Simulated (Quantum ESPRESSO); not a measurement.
# AlN (F-43m): functionals and potentials for phonons

How much do the vibrations of AlN (F-43m) move from one level of theory to another?

Main program and level: Quantum ESPRESSO 7.5; DFT LDA, scalar-relativistic, plane waves, PseudoDojo norm-conserving pseudopotentials.

## 1. The structure

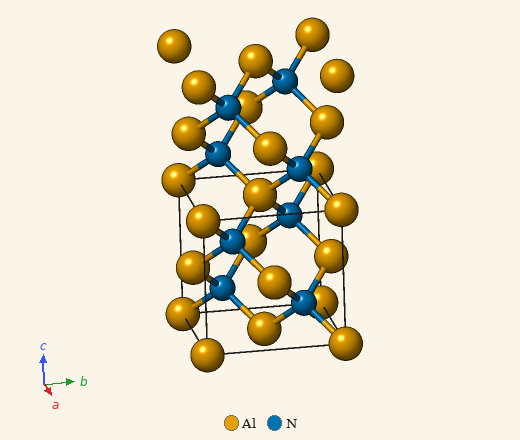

Start, viewed slightly off an axis; aluminium orange, nitrogen blue. 1×1×2 cells are drawn. This picture shows the conventional cell, with its axes. Bonds to atoms that aren't drawn are left out. Some periodic images of atoms are drawn too.

As a file:

```
Al N
1.0
    -2.18399    0.00000    2.18399
     0.00000    2.18399    2.18399
    -2.18399    2.18399    0.00000
Al N
1 1
Direct
  0.00000 0.00000 0.00000
  0.75000 0.75000 0.75000
```

## 2. A probe with smearing

A cheap run with smearing and empty bands tells whether the crystal has a gap, which decides between fixed occupations and smearing later on.

File probe.in:

```
&CONTROL
  calculation = 'scf'
  prefix      = 'x'
  outdir      = './tmp'
  pseudo_dir  = './pseudo'
  tprnfor     = .true.
  tstress     = .true.
  verbosity   = 'high'
/
&SYSTEM
  ibrav       = 2
  celldm(1)   = 8.25429937
  nat         = 2
  ntyp        = 2
  ecutwfc     = 84.0
  occupations = 'smearing'
  smearing    = 'gaussian'
  degauss     = 0.01
/
&ELECTRONS
  conv_thr         = 1.0d-07
  mixing_beta      = 0.7
  electron_maxstep = 100
/
ATOMIC_SPECIES
 Al     26.9815  Al.upf
 N      14.0070  N.upf
ATOMIC_POSITIONS crystal
 Al     0.000000000   0.000000000   0.000000000
 N      0.750000000   0.750000000   0.750000000
K_POINTS automatic
 8 8 8 0 0 0
```

Launch:

```console
> OMP_NUM_THREADS=1 mpirun -n 4 pw.x -nk 4 -in probe.in > probe.out
```

Log:

```text
[banners, grids, parts of the stress and lines that vanish by symmetry left out]
Program PWSCF v.7.5
     bravais-lattice index     =            2
     lattice parameter (alat)  =       8.2543  a.u.
[...]
kinetic-energy cutoff     =      84.0000  Ry
     charge density cutoff     =     336.0000  Ry
     scf convergence threshold =      1.0E-07
[...]
Exchange-correlation= SLA  PW   NOGX NOGC
                           (   1   4   0   0   0   0   0)
[...]
24 Sym. Ops. (no inversion) found
[...]
(     0          1          0      )
                  (     0          0          1      )
[...]
(  0.0000000  1.0000000  0.0000000 )
                  (  0.0000000  0.0000000  1.0000000 )
[...]
(     1          0         -1      )
                  (     0          0         -1      )
[...]
(  0.0000000  1.0000000  0.0000000 )
[...]
(    -1          0          1      )
                  (    -1          0          0      )
[...]
(  0.0000000  0.0000000  1.0000000 )
                  (  0.0000000 -1.0000000  0.0000000 )
[...]
number of k points=    29  Gaussian smearing, width (Ry)=  0.0100
[...]
End of self-consistent calculation
[...]
the Fermi energy is     9.0377 ev
!    total energy              =     -25.68364344 Ry
[...]
convergence has been achieved in   8 iterations
[...]
atom    1 type  1   force =     0.00000000    0.00000000   -0.00000000
     atom    2 type  2   force =     0.00000000    0.00000000    0.00000000
[...]
Total force =     0.000000     Total SCF correction =     0.000000
[...]
total   stress  (Ry/bohr**3)                   (kbar)     P=      -47.94
[...]
XML data file, charge density, pseudopotentials, collected wavefunctions

   JOB DONE.
```

It took 2.8 s on 4 MPI ranks of Arm Neoverse V1, shared host.

Numbers from this step:

```yaml
volume_per_atom: 10.42 Å³
pressure: -4.794 GPa
gap_on_the_k_mesh: 3.260 eV
```

A gap of 3.3 eV opens on this mesh, so the crystal is taken as an insulator; the start stands at -4.8 GPa.

## 3. Relaxing the cell and atoms

The relaxation runs at a cutoff a fifth above that of the response, since stress converges more slowly with the basis than frequencies do. Forces and stress are brought to rest with tight thresholds.

File relax.in:

```
&CONTROL
  calculation   = 'vc-relax'
  prefix        = 'x'
  outdir        = './tmp'
  pseudo_dir    = './pseudo'
  tprnfor       = .true.
  tstress       = .true.
  forc_conv_thr = 2.0d-05
  etot_conv_thr = 1.0d-07
  nstep         = 40
/
&SYSTEM
  ibrav       = 2
  celldm(1)   = 8.25429937
  nat         = 2
  ntyp        = 2
  ecutwfc     = 101
  occupations = 'fixed'
  nbnd        = 6
/
&ELECTRONS
  conv_thr         = 1.0d-11
  mixing_beta      = 0.7
  electron_maxstep = 100
/
&IONS
/
&CELL
  press_conv_thr = 0.2
/
ATOMIC_SPECIES
 Al     26.9815  Al.upf
 N      14.0070  N.upf
ATOMIC_POSITIONS crystal
 Al     0.000000000   0.000000000   0.000000000
 N      0.750000000   0.750000000   0.750000000
K_POINTS automatic
 8 8 8 0 0 0
```

Launch:

```console
> OMP_NUM_THREADS=1 mpirun -n 4 pw.x -nk 4 -in relax.in > relax.out
```

Log:

```text
[banners, grids, parts of the stress and lines that vanish by symmetry left out]
[banner, memory and clock lines left out]
Program PWSCF v.7.5

[...]
kinetic-energy cutoff     =     101.0000  Ry
     charge density cutoff     =     404.0000  Ry
     scf convergence threshold =      1.0E-11
[...]
energy convergence thresh.=      1.0E-07
     force convergence thresh. =      2.0E-05
     press convergence thresh. =      2.0E-01
     Exchange-correlation= SLA  PW   NOGX NOGC
                           (   1   4   0   0   0   0   0)
[...]
24 Sym. Ops. (no inversion) found
[...]
number of k points=    29
[...]
End of self-consistent calculation
[...]
highest occupied, lowest unoccupied level (ev):     6.6468    9.9053
!    total energy              =     -25.68367886 Ry
[...]
convergence has been achieved in  14 iterations
[...]
atom    1 type  1   force =    -0.00000000    0.00000000   -0.00000000
     atom    2 type  2   force =     0.00000000    0.00000000    0.00000000
     Total force =     0.000000     Total SCF correction =     0.000000
[...]
total   stress  (Ry/bohr**3)                   (kbar)     P=      -48.35
[...]
number of bfgs steps    =   0
[...]
CELL_PARAMETERS (alat=  8.25429937)
[...]
ATOMIC_POSITIONS (crystal)
Al              -0.0000000000       -0.0000000000        0.0000000000
N                0.7500000000        0.7500000000        0.7500000000
[...]
New effective cutoffs (rho, wfc):  409.99  102.67
[...]
End of self-consistent calculation
[...]
highest occupied, lowest unoccupied level (ev):     6.9046   10.1754
!    total energy              =     -25.68424014 Ry
[...]
convergence has been achieved in   9 iterations
[...]
atom    1 type  1   force =     0.00000000    0.00000000   -0.00000000
     atom    2 type  2   force =     0.00000000    0.00000000    0.00000000
     Total force =     0.000000     Total SCF correction =     0.000000
[...]
total   stress  (Ry/bohr**3)                   (kbar)     P=        1.33
[...]
number of bfgs steps    =   1
[...]
CELL_PARAMETERS (alat=  8.25429937)
[...]
ATOMIC_POSITIONS (crystal)
Al              -0.0000000000       -0.0000000000        0.0000000000
N                0.7500000000        0.7500000000        0.7500000000
[...]
New effective cutoffs (rho, wfc):  409.81  102.63
[...]
End of self-consistent calculation
[...]
highest occupied, lowest unoccupied level (ev):     6.8977   10.1682
!    total energy              =     -25.68424053 Ry
[...]
convergence has been achieved in   9 iterations
[...]
atom    1 type  1   force =     0.00000000    0.00000000   -0.00000000
     atom    2 type  2   force =    -0.00000000   -0.00000000    0.00000000
     Total force =     0.000000     Total SCF correction =     0.000000
[...]
total   stress  (Ry/bohr**3)                   (kbar)     P=       -0.05
[...]
number of bfgs steps    =   2
[...]
small trust_radius: resetting bfgs history
[...]
CELL_PARAMETERS (alat=  8.25429937)
[...]
ATOMIC_POSITIONS (crystal)
Al              -0.0000000000       -0.0000000000        0.0000000000
N                0.7500000000        0.7500000000        0.7500000000
[...]
New effective cutoffs (rho, wfc):  409.82  102.63
[...]
End of self-consistent calculation
[...]
highest occupied, lowest unoccupied level (ev):     6.8980   10.1685
!    total energy              =     -25.68424053 Ry
[...]
convergence has been achieved in   6 iterations
[...]
atom    1 type  1   force =    -0.00000000   -0.00000000   -0.00000000
     atom    2 type  2   force =     0.00000000    0.00000000    0.00000000
     Total force =     0.000000     Total SCF correction =     0.000000
[...]
total   stress  (Ry/bohr**3)                   (kbar)     P=        0.00
[...]
bfgs converged in   4 scf cycles and   3 bfgs steps
[...]
End of BFGS Geometry Optimization
     Final enthalpy           =     -25.6842405333 Ry
     File ./tmp/x.bfgs deleted, as requested
[...]
CELL_PARAMETERS (alat=  8.25429937)
[...]
ATOMIC_POSITIONS (crystal)
Al              -0.0000000000       -0.0000000000        0.0000000000
N                0.7500000000        0.7500000000        0.7500000000
[...]
Final scf calculation at the relaxed structure.
[...]
kinetic-energy cutoff     =     101.0000  Ry
     charge density cutoff     =     404.0000  Ry
     scf convergence threshold =      1.0E-13
[...]
press convergence thresh. =      2.0E-01
     Exchange-correlation= SLA  PW   NOGX NOGC
                           (   1   4   0   0   0   0   0)
[...]
24 Sym. Ops. (no inversion) found
[...]
number of k points=    29
[...]
c_bands:  1 eigenvalues not converged
     c_bands:  1 eigenvalues not converged
[...]
End of self-consistent calculation
[...]
highest occupied, lowest unoccupied level (ev):     6.8980   10.1685
!    total energy              =     -25.68423497 Ry
[...]
convergence has been achieved in  17 iterations
[...]
atom    1 type  1   force =    -0.00000000   -0.00000000   -0.00000000
     atom    2 type  2   force =    -0.00000000   -0.00000000   -0.00000000
     Total force =     0.000000     Total SCF correction =     0.000000
[...]
total   stress  (Ry/bohr**3)                   (kbar)     P=        0.02
[...]
XML data file, charge density, pseudopotentials, collected wavefunctions
```

The job ended after 14 s (4 MPI ranks; 54 s of CPU time).

Relaxation path:

```csv
step,energy less that of the first step (eV),largest force (eV/Å),pressure (GPa),volume (Å³)
1,0.0000,0.0000,-4.83,20.83
2,-0.0076,0.0000,0.13,20.33
3,-0.0076,0.0000,-0.01,20.34
4,-0.0076,0.0000,0.00,20.34
5,-0.0076,0.0000,0.00,20.34
```

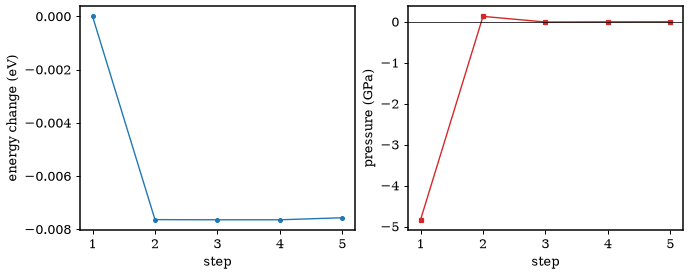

Energy and pressure along the relaxation.

```csv
"conventional cell, symmetrised",before,after,change
a (Å),4.368,4.333,-0.8 %
b (Å),4.368,4.333,-0.8 %
c (Å),4.368,4.333,-0.8 %
volume (Å³/atom),10.42,10.17,-2.4 %
```

Final coordinates:

```
Al N
1.0
    -2.16650    0.00000    2.16650
     0.00000    2.16650    2.16650
    -2.16650    2.16650    0.00000
Al N
1 1
Direct
  0.00000 0.00000 0.00000
  0.75000 0.75000 0.75000
```

The last row of the table of steps is pw.x's closing run on a basis chosen anew for the final cell, so its energy can jump.

Read from the output:

| Property | Result |
| --- | --- |
| volume per atom | 10.17 Å³ |
| pressure | 0.002 GPa |
| gap on the k-mesh | 3.271 eV |

The volume changes by -2.4 % from the cell with which this run began.

## 4. Self-consistent run for the response

The response is built on this ground state, so it is converged far tighter than an energy would need. With a gap, occupations are fixed, which also allows the response to an electric field.

File scf.in:

```
&CONTROL
  calculation = 'scf'
  prefix      = 'x'
  outdir      = './tmp'
  pseudo_dir  = './pseudo'
  tprnfor     = .true.
  tstress     = .true.
/
&SYSTEM
  ibrav       = 2
  celldm(1)   = 8.18818816
  nat         = 2
  ntyp        = 2
  ecutwfc     = 84.0
  occupations = 'fixed'
  nbnd        = 6
/
&ELECTRONS
  conv_thr         = 1.0d-12
  mixing_beta      = 0.7
  electron_maxstep = 100
/
ATOMIC_SPECIES
 Al     26.9815  Al.upf
 N      14.0070  N.upf
ATOMIC_POSITIONS crystal
 Al     0.000000000   0.000000000   0.000000000
 N      0.750000000   0.750000000   0.750000000
K_POINTS automatic
 8 8 8 0 0 0
```

Launch:

```console
> OMP_NUM_THREADS=1 mpirun -n 4 pw.x -nk 4 -in scf.in > scf.out
```

Log:

```text
[banners, grids, parts of the stress and lines that vanish by symmetry left out]
[banner, memory and clock lines left out]
Program PWSCF v.7.5

[...]
kinetic-energy cutoff     =      84.0000  Ry
     charge density cutoff     =     336.0000  Ry
     scf convergence threshold =      1.0E-12
[...]
Exchange-correlation= SLA  PW   NOGX NOGC
                           (   1   4   0   0   0   0   0)
[...]
24 Sym. Ops. (no inversion) found
[...]
number of k points=    29
[...]
End of self-consistent calculation
[...]
highest occupied, lowest unoccupied level (ev):     6.8981   10.1686
!    total energy              =     -25.68419865 Ry
[...]
convergence has been achieved in  13 iterations
[...]
atom    1 type  1   force =    -0.00000000    0.00000000   -0.00000000
     atom    2 type  2   force =     0.00000000    0.00000000    0.00000000
     Total force =     0.000000     Total SCF correction =     0.000000
[...]
total   stress  (Ry/bohr**3)                   (kbar)     P=        0.12
[...]
XML data file, charge density, pseudopotentials, collected wavefunctions
```

Elapsed: 3.2 s, on 4 MPI ranks.

Numbers from this step:

* pressure: 0.01200 GPa
* gap on the k-mesh: 3.270 eV

The cell stands at 0.012 GPa, close enough for phonons.

[end of part 1 of 5]

[Host names and launcher messages were left out of these logs when they were recorded.]

[Logs are printed without paths, hosts, clocks, repeated set-up lines and the standing remarks that a program may print on its own settings, such as how far it seeks lower states.]

[Hosts, paths, dates, database ids (printed as entryN), source tags and the programs' standing remarks are cut or masked in the printed files.]
